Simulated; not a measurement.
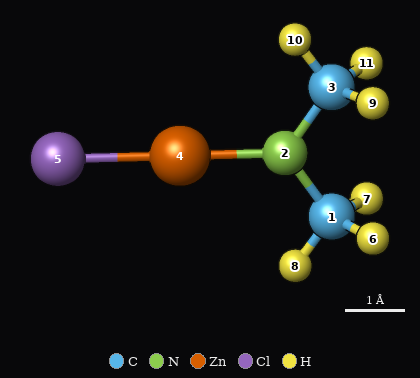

Fig. 1: The structure as given in the input (ball-and-stick view, seen at a tilt; atoms are numbered from 1 in the order of the input). Sticks mark near contacts. Bond lengths as drawn: Cl–Zn 2.09 Å, C–H 1.09 to 1.10 Å, C–N 1.44 Å and N–Zn 1.80 Å.

**Molecular dynamics of C2H6ClNZn**

System: C2H6ClNZn, SMILES C[N](C)[Zn][Cl].
Method: RKS r2SCAN-d3bj/def2-SVP.

The geometry comes from this level: PBE0-D4/def2-TZVP. Figures and captions count atoms from 1; the log counts them from 0 in places.

Input:
```yaml
crystal:
  periodic: [false, false, false]
  atoms:
    - {symbol: C, position_ang: [-1.109867, -0.514397, 0.552221]}
    - {symbol: N, position_ang: [-0.011856, 0.153230, -0.093920]}
    - {symbol: C, position_ang: [1.234776, -0.546971, 0.062524]}
    - {symbol: Zn, position_ang: [-0.177993, 1.704011, -0.992408]}
    - {symbol: Cl, position_ang: [-0.371687, 3.504577, -2.039329]}
    - {symbol: H, position_ang: [-0.942189, -0.620893, 1.635936]}
    - {symbol: H, position_ang: [-1.264164, -1.528191, 0.149496]}
    - {symbol: H, position_ang: [-2.046568, 0.032931, 0.420894]}
    - {symbol: H, position_ang: [1.512025, -0.654986, 1.123356]}
    - {symbol: H, position_ang: [2.054855, -0.024051, -0.435722]}
    - {symbol: H, position_ang: [1.187968, -1.562259, -0.362648]}
basis:
  gaussian: {orbitals: def2-SVP}
hamiltonian: {xc: {name: r2SCAN}, dispersion: d3bj}
md: {timestep: 1 fs, n_steps: 20, ensemble: nvt_nose_hoover, temperature: 500, initial_velocities: maxwell_boltzmann, seed: 573}
```

Machine: 4 threads of Intel Xeon @ 2.50GHz, 31 GiB of memory available, shared host.

Command:
```bash
dft run in.yaml --threads 4 --pin off --events-out ev --progress --plain --max-ram 11315MiB
```

What the program printed:
```
Warning: the engine holds no damping parameters fitted to this dispersion correction and functional, so the run takes those fitted to r2scan beside the three-body term, which d3bj leaves out (hamiltonian.dispersion, under Limitations)
Functional definition: r2SCAN
  name "r2SCAN"
  cite "Furness, Kaplan, Ning, Perdew & Sun, J. Phys. Chem. Lett. 11, 8208 (2020) doi:10.1021/acs.jpclett.0c02405"
  cite "Furness, Kaplan, Ning, Perdew & Sun, J. Phys. Chem. Lett. 11, 9248 (2020) doi:10.1021/acs.jpclett.0c03077"
  parent r2scan
  parameter k0 = 0.174
  parameter k1 = 0.065
  parameter a1 = 4.9479
  exchange = r2scan_x(k0 = k0, k1 = k1, a1 = a1)
  correlation = r2scan_c
1389 factors; their error is unknown
mean field evaluation 1: about -64576.8174 eV, gradient 7.4e1 eV
mean field evaluation 2: about -64516.4265 eV, gradient 1.7e2 eV
mean field evaluation 4: about -64588.2943 eV, gradient 1.4e1 eV
mean field evaluation 8: about -64588.6660 eV, gradient 2.7e-1 eV
mean field evaluation 16: about -64588.5905 eV, gradient 1.5e-4 eV
mean field -64588.59052056 eV, -2373.5869219116 hartree, gradient 1.9e-5 eV, S^2 0.000000; 0 other end points of the search recorded, 0 dependent functions left out
the calculation of the forces begins
reference -64588.59053506 eV, -2373.5869224442 hartree; 36, 36 occupied and 85, 85 virtual orbitals, 1389 factors
md step     0: t =     0.00 fs  T =   500.0 K  F+E_penalty+E_count = -64588.65770786 eV  E_kin = 0.581670 eV  conserved = -64588.07603787 eV  (29 SCF iters)
these checks for a lower state are left out or cut short: starts, cluster_reference, orbital_swaps, neighbouring_geometries, increment
1389 factors; their error is unknown
mean field -64588.55400424 eV, -2373.5855799616 hartree, gradient 2.3e-5 eV, S^2 0.000000; 0 other end points of the search recorded, 0 dependent functions left out
[... from here on the field's lines of each further geometry are left out, up to the last ...]
md step     1: t =     1.00 fs  T =   471.0 K  F+E_penalty+E_count = -64588.62120861 eV  E_kin = 0.547945 eV  conserved = -64588.07326438 eV  (32 SCF iters, 3 dispersion substeps)
md step     2: t =     2.00 fs  T =   383.3 K  F+E_penalty+E_count = -64588.51411210 eV  E_kin = 0.445933 eV  conserved = -64588.06818733 eV  (32 SCF iters, 3 dispersion substeps)
md step     3: t =     3.00 fs  T =   297.7 K  F+E_penalty+E_count = -64588.41175119 eV  E_kin = 0.346328 eV  conserved = -64588.06545531 eV  (32 SCF iters, 3 dispersion substeps)
md step     4: t =     4.00 fs  T =   251.6 K  F+E_penalty+E_count = -64588.35825522 eV  E_kin = 0.292677 eV  conserved = -64588.06565535 eV  (32 SCF iters, 3 dispersion substeps)
md step     5: t =     5.00 fs  T =   244.0 K  F+E_penalty+E_count = -64588.35158747 eV  E_kin = 0.283835 eV  conserved = -64588.06789789 eV  (32 SCF iters, 3 dispersion substeps)
md step     6: t =     6.00 fs  T =   246.2 K  F+E_penalty+E_count = -64588.35700285 eV  E_kin = 0.286446 eV  conserved = -64588.07079960 eV  (32 SCF iters, 3 dispersion substeps)
md step     7: t =     7.00 fs  T =   226.2 K  F+E_penalty+E_count = -64588.33377198 eV  E_kin = 0.263163 eV  conserved = -64588.07097403 eV  (31 SCF iters, 3 dispersion substeps)
md step     8: t =     8.00 fs  T =   190.4 K  F+E_penalty+E_count = -64588.28697665 eV  E_kin = 0.221484 eV  conserved = -64588.06599073 eV  (32 SCF iters, 3 dispersion substeps)
md step     9: t =     9.00 fs  T =   197.4 K  F+E_penalty+E_count = -64588.29163740 eV  E_kin = 0.229590 eV  conserved = -64588.06269863 eV  (31 SCF iters, 3 dispersion substeps)
md step    10: t =    10.00 fs  T =   277.4 K  F+E_penalty+E_count = -64588.39053362 eV  E_kin = 0.322747 eV  conserved = -64588.06865848 eV  (32 SCF iters, 3 dispersion substeps)
md step    11: t =    11.00 fs  T =   366.0 K  F+E_penalty+E_count = -64588.49952286 eV  E_kin = 0.425752 eV  conserved = -64588.07497458 eV  (31 SCF iters, 3 dispersion substeps)
md step    12: t =    12.00 fs  T =   389.2 K  F+E_penalty+E_count = -64588.52477251 eV  E_kin = 0.452799 eV  conserved = -64588.07359117 eV  (32 SCF iters, 3 dispersion substeps)
md step    13: t =    13.00 fs  T =   354.0 K  F+E_penalty+E_count = -64588.47868652 eV  E_kin = 0.411806 eV  conserved = -64588.06892695 eV  (32 SCF iters, 3 dispersion substeps)
md step    14: t =    14.00 fs  T =   312.8 K  F+E_penalty+E_count = -64588.42788471 eV  E_kin = 0.363930 eV  conserved = -64588.06640793 eV  (31 SCF iters, 3 dispersion substeps)
md step    15: t =    15.00 fs  T =   299.6 K  F+E_penalty+E_count = -64588.41236324 eV  E_kin = 0.348512 eV  conserved = -64588.06670522 eV  (32 SCF iters, 3 dispersion substeps)
md step    16: t =    16.00 fs  T =   312.1 K  F+E_penalty+E_count = -64588.42846249 eV  E_kin = 0.363026 eV  conserved = -64588.06872001 eV  (31 SCF iters, 3 dispersion substeps)
md step    17: t =    17.00 fs  T =   324.1 K  F+E_penalty+E_count = -64588.44450695 eV  E_kin = 0.377049 eV  conserved = -64588.07121604 eV  (31 SCF iters, 3 dispersion substeps)
md step    18: t =    18.00 fs  T =   306.4 K  F+E_penalty+E_count = -64588.42399008 eV  E_kin = 0.356457 eV  conserved = -64588.07178890 eV  (31 SCF iters, 3 dispersion substeps)
md step    19: t =    19.00 fs  T =   257.4 K  F+E_penalty+E_count = -64588.36318223 eV  E_kin = 0.299460 eV  conserved = -64588.06844903 eV  (32 SCF iters, 3 dispersion substeps)
the calculation of the forces begins
reference -64588.24719291 eV, -2373.5743048529 hartree; 36, 36 occupied and 85, 85 virtual orbitals, 1389 factors
1389 factors; their error is unknown
mean field evaluation 192: about -64588.2472 eV, gradient 4.6e-2 eV
mean field -64588.24717857 eV, -2373.5743043260 hartree, gradient 3.3e-5 eV, S^2 0.000000; 1 other end points of the search recorded, 0 dependent functions left out
the calculation of the forces begins
reference -64588.24719291 eV, -2373.5743048529 hartree; 36, 36 occupied and 85, 85 virtual orbitals, 1389 factors
md step    20: t =    20.00 fs  T =   219.2 K  F+E_penalty+E_count = -64588.31451528 eV  E_kin = 0.254988 eV  conserved = -64588.06467988 eV  (32 SCF iters, 3 dispersion substeps)
```

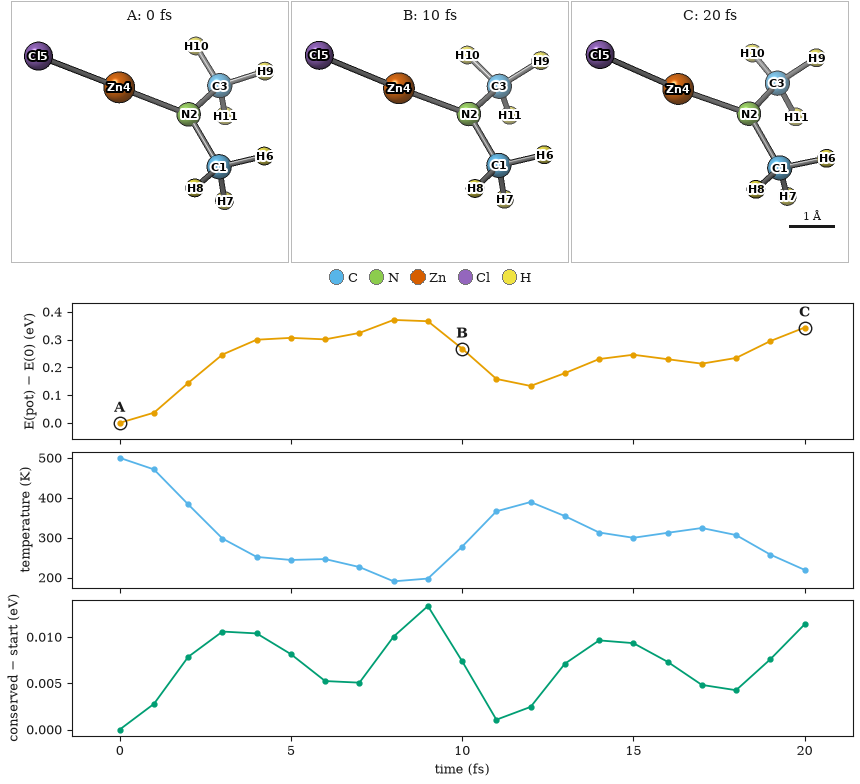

Fig. 2: Frames of the molecular dynamics (ball-and-stick, seen at a tilt) above the curves, on which the letters mark them. The trajectory kept here has 21 frames over 20 fs. The temperature starts at 500 K, ranges from 190 to 500 K and averages 311 K over the second half. The potential energy ends 0.343 eV above its first value. The conserved quantity stays within 0.013 eV. After an unweighted best fit of the last frame on the first, the root-mean-square displacement is 0.19 Å, and H9 has moved furthest (0.32 Å).

```
Total energy: -64588.31452961 eV, -2373.5767794313 hartree
Atom 0 at    -1.140623    -0.514372     0.577226 Å, force     2.330352    -0.247740     0.892589 eV/Å
Atom 1 at    -0.037398     0.210523    -0.044812 Å, force     0.326125    -0.367706    -0.319340 eV/Å
Atom 2 at     1.260326    -0.470907     0.042249 Å, force    -1.314318     1.572324     2.554914 eV/Å
Atom 3 at    -0.181114     1.661410    -1.037949 Å, force    -0.250360     0.813436    -0.304614 eV/Å
Atom 4 at    -0.355292     3.530404    -1.982789 Å, force     0.027486    -0.067865    -0.059585 eV/Å
Atom 5 at    -0.997002    -0.641772     1.698044 Å, force    -0.032889     0.247789    -0.608333 eV/Å
Atom 6 at    -1.140978    -1.542435     0.192434 Å, force    -0.550134    -0.343169    -0.231337 eV/Å
Atom 7 at    -2.063188     0.000329     0.439448 Å, force    -1.157616     0.375018    -0.321011 eV/Å
Atom 8 at     1.634851    -0.284609     1.087089 Å, force     0.336271    -0.312519    -0.461702 eV/Å
Atom 9 at     2.054161    -0.239988    -0.642243 Å, force     0.321975     0.673339    -0.894735 eV/Å
Atom 10 at     1.056909    -1.496910    -0.016790 Å, force    -0.036891    -2.342907    -0.246846 eV/Å
Dipole moment:     0.060923    -0.493976     0.153561 e Å
```

Trajectory as extended XYZ (Å, eV, eV/Å), 9 of the 21 frames kept, from step=0 to step=20:
```
11
Properties=species:S:1:pos:R:3:forces:R:3 step=0 time_fs=0.0 energy=-64588.65771 temperature=500.0
C    -1.1099   -0.5144    0.5522    0.1856   0.1703  -0.1434
N    -0.0119    0.1532   -0.0939   -0.0217   0.1972  -0.1168
C     1.2348   -0.5470    0.0625   -0.2228   0.1760  -0.0580
Zn   -0.1780    1.7040   -0.9924    0.0134  -0.1236   0.0724
Cl   -0.3717    3.5046   -2.0393   -0.0068   0.0634  -0.0370
H    -0.9422   -0.6209    1.6359    0.0099  -0.0652   0.3390
H    -1.2642   -1.5282    0.1495   -0.0818  -0.3246  -0.0857
H    -2.0466    0.0329    0.4209   -0.2861   0.1534  -0.0317
H     1.5120   -0.6550    1.1234    0.1249  -0.0668   0.3149
H     2.0549   -0.0241   -0.4357    0.2535   0.1459  -0.1444
H     1.1880   -1.5623   -0.3626    0.0321  -0.3262  -0.1095
11
Properties=species:S:1:pos:R:3:forces:R:3 step=2 time_fs=2.0 energy=-64588.51411 temperature=383.3
C    -1.0905   -0.5113    0.5514   -1.9598   0.3780  -0.9336
N    -0.0118    0.1589   -0.0897   -0.2148   0.0102   0.0341
C     1.2141   -0.5364    0.0763    1.2146  -0.8372  -2.0278
Zn   -0.1781    1.6986   -0.9965   -0.0101   0.0705  -0.0298
Cl   -0.3701    3.5075   -2.0337   -0.0030   0.0122  -0.0154
H    -0.9325   -0.5975    1.6193    0.0322  -0.2284   0.9203
H    -1.2909   -1.5266    0.1319    0.2819  -0.0248   0.1474
H    -2.0867    0.0200    0.3978    0.9428  -0.2673   0.2436
H     1.5771   -0.6388    1.1029   -0.0010   0.0732   0.6365
H     2.0017    0.0186   -0.5096   -0.2036  -0.5769   0.4994
H     1.1983   -1.6265   -0.3596   -0.0791   1.3904   0.5254
11
Properties=species:S:1:pos:R:3:forces:R:3 step=5 time_fs=5.0 energy=-64588.35159 temperature=244.0
C    -1.0736   -0.5050    0.5456   -2.5664  -0.2628   0.2570
N    -0.0130    0.1675   -0.0831   -0.5521  -0.0961   0.1966
C     1.1916   -0.5256    0.0853    2.6934  -0.8171  -1.6660
Zn   -0.1783    1.6906   -1.0026   -0.0443   0.3566  -0.1560
Cl   -0.3677    3.5118   -2.0252    0.0026  -0.0542   0.0062
H    -0.9178   -0.5787    1.6491   -0.1721  -0.2567  -0.1792
H    -1.3077   -1.5236    0.1181    0.6229   0.1556   0.3453
H    -2.0804   -0.0153    0.3813    0.7652   0.0948   0.3073
H     1.6688   -0.6068    1.1078   -0.6264   0.3391  -0.2568
H     1.9106    0.0390   -0.5821    0.1924  -0.7920   0.7128
H     1.2058   -1.6241   -0.3184   -0.3153   1.3327   0.4326
11
Properties=species:S:1:pos:R:3:forces:R:3 step=8 time_fs=8.0 energy=-64588.28698 temperature=190.4
C    -1.0738   -0.5006    0.5416   -0.7006  -0.8835   1.5133
N    -0.0174    0.1755   -0.0753   -0.5452   0.0170   0.1878
C     1.1873   -0.5193    0.0831    2.0849   1.3298   0.3388
Zn   -0.1785    1.6831   -1.0090   -0.0766   0.5353  -0.2108
Cl   -0.3653    3.5160   -2.0168    0.0078  -0.0906   0.0090
H    -0.9168   -0.5816    1.6684   -0.2367  -0.1784  -0.7617
H    -1.2743   -1.5122    0.1311    0.4416  -0.3289   0.1223
H    -2.0221   -0.0379    0.3884   -1.1755   0.9780   0.0011
H     1.7102   -0.5474    1.0968   -0.7551   0.3379  -0.3985
H     1.8418   -0.0014   -0.6019    1.3619   0.0125  -0.2457
H     1.1873   -1.5285   -0.2465   -0.4063  -1.7291  -0.5554
11
Properties=species:S:1:pos:R:3:forces:R:3 step=10 time_fs=10.0 energy=-64588.39053 temperature=277.4
C    -1.0779   -0.5008    0.5444   -0.7686  -0.5150   1.0462
N    -0.0223    0.1809   -0.0695   -0.1943   0.1456   0.0590
C     1.1932   -0.5113    0.0818    1.3273   1.5075   0.0150
Zn   -0.1787    1.6785   -1.0134   -0.1045   0.6029  -0.2384
Cl   -0.3637    3.5187   -2.0111    0.0131  -0.1040   0.0063
H    -0.9271   -0.5924    1.6481   -0.1178  -0.1155  -0.1027
H    -1.2297   -1.5168    0.1472    0.1187  -0.4495  -0.0647
H    -2.0247   -0.0131    0.3955   -0.8985   0.5753  -0.0161
H     1.7024   -0.4916    1.0710   -0.3489   0.1712   0.2249
H     1.8530   -0.0336   -0.6197    1.2982   0.1449  -0.4322
H     1.1560   -1.5234   -0.2173   -0.3247  -1.9634  -0.4975
11
Properties=species:S:1:pos:R:3:forces:R:3 step=12 time_fs=12.0 energy=-64588.52477 temperature=389.2
C    -1.0847   -0.5026    0.5503   -1.6590   0.0526  -0.0821
N    -0.0277    0.1866   -0.0635    0.2480   0.1718  -0.0983
C     1.2034   -0.4989    0.0801    0.8393  -0.3152  -1.6871
Zn   -0.1790    1.6742   -1.0179   -0.1358   0.6694  -0.2784
Cl   -0.3621    3.5213   -2.0054    0.0193  -0.1150   0.0031
H    -0.9418   -0.6077    1.6246    0.0344  -0.0547   0.8355
H    -1.1805   -1.5375    0.1612   -0.2027  -0.1021  -0.1082
H    -2.0592    0.0323    0.4024    0.3891  -0.4246   0.0984
H     1.6815   -0.4293    1.0540    0.1323  -0.0505   0.8492
H     1.9113   -0.0618   -0.6518    0.2841  -0.2248   0.2061
H     1.1131   -1.5863   -0.2053    0.0510   0.3932   0.2618
11
Properties=species:S:1:pos:R:3:forces:R:3 step=15 time_fs=15.0 energy=-64588.41236 temperature=299.6
C    -1.1045   -0.5052    0.5588   -0.9171  -0.1304  -0.0192
N    -0.0342    0.1960   -0.0551    0.6182  -0.0469  -0.2555
C     1.2237   -0.4828    0.0679    0.4461  -1.3225  -1.0537
Zn   -0.1796    1.6686   -1.0251   -0.1795   0.7788  -0.3356
Cl   -0.3596    3.5249   -1.9969    0.0262  -0.1190  -0.0090
H    -0.9616   -0.6331    1.6461    0.0134   0.1437   0.3677
H    -1.1242   -1.5694    0.1755   -0.5656   0.5299  -0.0152
H    -2.0794    0.0651    0.4194    0.7501  -0.9298   0.0404
H     1.6585   -0.3425    1.0816    0.0793  -0.4397  -0.0222
H     2.0087   -0.1211   -0.6796   -0.8245  -0.2828   0.7188
H     1.0570   -1.6408   -0.1660    0.5533   1.8186   0.5835
11
Properties=species:S:1:pos:R:3:forces:R:3 step=18 time_fs=18.0 energy=-64588.42399 temperature=306.4
C    -1.1297   -0.5091    0.5676    1.8666  -0.7993   1.0696
N    -0.0372    0.2051   -0.0483    0.5080  -0.2291  -0.3286
C     1.2468   -0.4752    0.0492   -0.6129  -0.0457   1.7592
Zn   -0.1804    1.6639   -1.0326   -0.2230   0.8278  -0.3297
Cl   -0.3570    3.5283   -1.9884    0.0284  -0.0939  -0.0375
H    -0.9808   -0.6465    1.6954   -0.0856   0.3028  -0.7728
H    -1.1150   -1.5619    0.1875   -0.6864   0.2670  -0.0705
H    -2.0498    0.0287    0.4380   -0.9649   0.0793  -0.2769
H     1.6432   -0.2918    1.1081    0.0355  -0.5738  -0.9199
H     2.0466   -0.2002   -0.6553   -0.2796   0.3587  -0.1944
H     1.0446   -1.5588   -0.0814    0.4139  -0.0939   0.1016
11
Properties=species:S:1:pos:R:3:forces:R:3 step=20 time_fs=20.0 energy=-64588.31451 temperature=219.2
C    -1.1406   -0.5144    0.5772    2.3304  -0.2477   0.8926
N    -0.0374    0.2105   -0.0448    0.3261  -0.3677  -0.3193
C     1.2603   -0.4709    0.0422   -1.3143   1.5723   2.5549
Zn   -0.1811    1.6614   -1.0379   -0.2504   0.8134  -0.3046
Cl   -0.3553    3.5304   -1.9828    0.0275  -0.0679  -0.0596
H    -0.9970   -0.6418    1.6980   -0.0329   0.2478  -0.6083
H    -1.1410   -1.5424    0.1924   -0.5501  -0.3432  -0.2313
H    -2.0632    0.0003    0.4394   -1.1576   0.3750  -0.3210
H     1.6349   -0.2846    1.0871    0.3363  -0.3125  -0.4617
H     2.0542   -0.2400   -0.6422    0.3220   0.6733  -0.8947
H     1.0569   -1.4969   -0.0168   -0.0369  -2.3429  -0.2468
```

Results in brief:

| quantity | value |
| --- | --- |
| outcome | finished |
| mean temperature over the second half | 311 K |
| trajectory | 20 steps, 20 fs |
| ensemble | nvt_nose_hoover |
| temperature in the input | 500 K |
| time step | 1 fs |
| potential energy (last step) | −64588.3145 eV |
| mean-field energy (last step) | −64588.2472 eV |
| dispersion energy (last step) | −0.0673 eV |
| SCF solution under orbital rotations (last step) | stable |
| largest force (length of the vector) (last step) | 3.275 eV/Å |
| dipole moment (last step) | 2.50 D |
| wall time | 57 s (CPU time 3.5 min) |
| peak memory | 0.6 GiB |

Warnings of the run: the dispersion correction has no parameters fitted for this combination and takes those fitted for r2SCAN with other terms. So short a trajectory is not equilibrated. The mean temperature stays far from the 500 K of the thermostat over the second half: the run isn't equilibrated.
